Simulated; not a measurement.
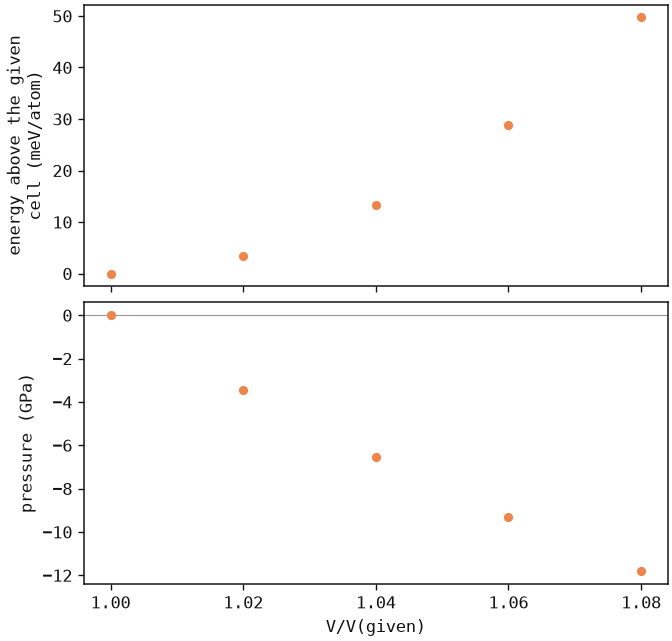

The figure shows the energy above the given cell and pressure against V/V(given) for GdThN₂, space group R-3m (No. 166).

Cell as given: a = 6.126 Å, b = 6.126 Å, c = 6.126 Å, α = 33.67°, β = 33.67°, γ = 33.67°; 4 atoms.

How it was computed, with an electronic-structure code: plane-wave density functional theory, PAW datasets, Gaussian smearing 0.05 eV: equation of state, the given zero-pressure cell scaled in volume with shape and atoms relaxed. Level: LDA, collinear spin, no spin-orbit coupling. Hubbard U_eff: Gd 6 eV. The state reached is ferromagnetic.

| setting | value |
| --- | --- |
| exact exchange fraction | 0 |
| fraction rule | fixed |
| exchange screening | 0 1/Å |
| wave cutoff | 420 eV |
| k mesh | 8×8×8 |

V(given) is 15.74 Å³/atom.

### How does the energy above the given cell vary with V/V(given)?

It rises from 0.00 meV/atom at V/V(given) 1.00 to 49.71 meV/atom at 1.08.

### What does the pressure do across the range?

It falls from 0.01 GPa at V/V(given) 1.00 to −11.81 GPa at 1.08.

Limits of the calculation: filled bands differ between k-points; no spin-orbit coupling, which matters for these elements; state of the open shells carried from another run.

The computed values:

| V/V(given) | energy above the given cell (meV/atom) | pressure (GPa) |
| --- | --- | --- |
| 1.00 | 0.00 | 0.01 |
| 1.02 | 3.42 | −3.43 |
| 1.04 | 13.29 | −6.53 |
| 1.06 | 28.90 | −9.31 |
| 1.08 | 49.71 | −11.81 |

Time and hardware: 5 of the runs behind this (LDA+U fixed-volume relaxation; inputs of 4 atoms) needed 25 to 36 s of wall time each (median 35 s), on 4 threads of Arm Neoverse V1. Launch command: `dft run input.yaml --threads 4 --pin off --max-ram 6144MiB --backend cpu --events-out ev --progress --plain --runs-dir out`. The hosts were shared with other jobs. The program was a development build.
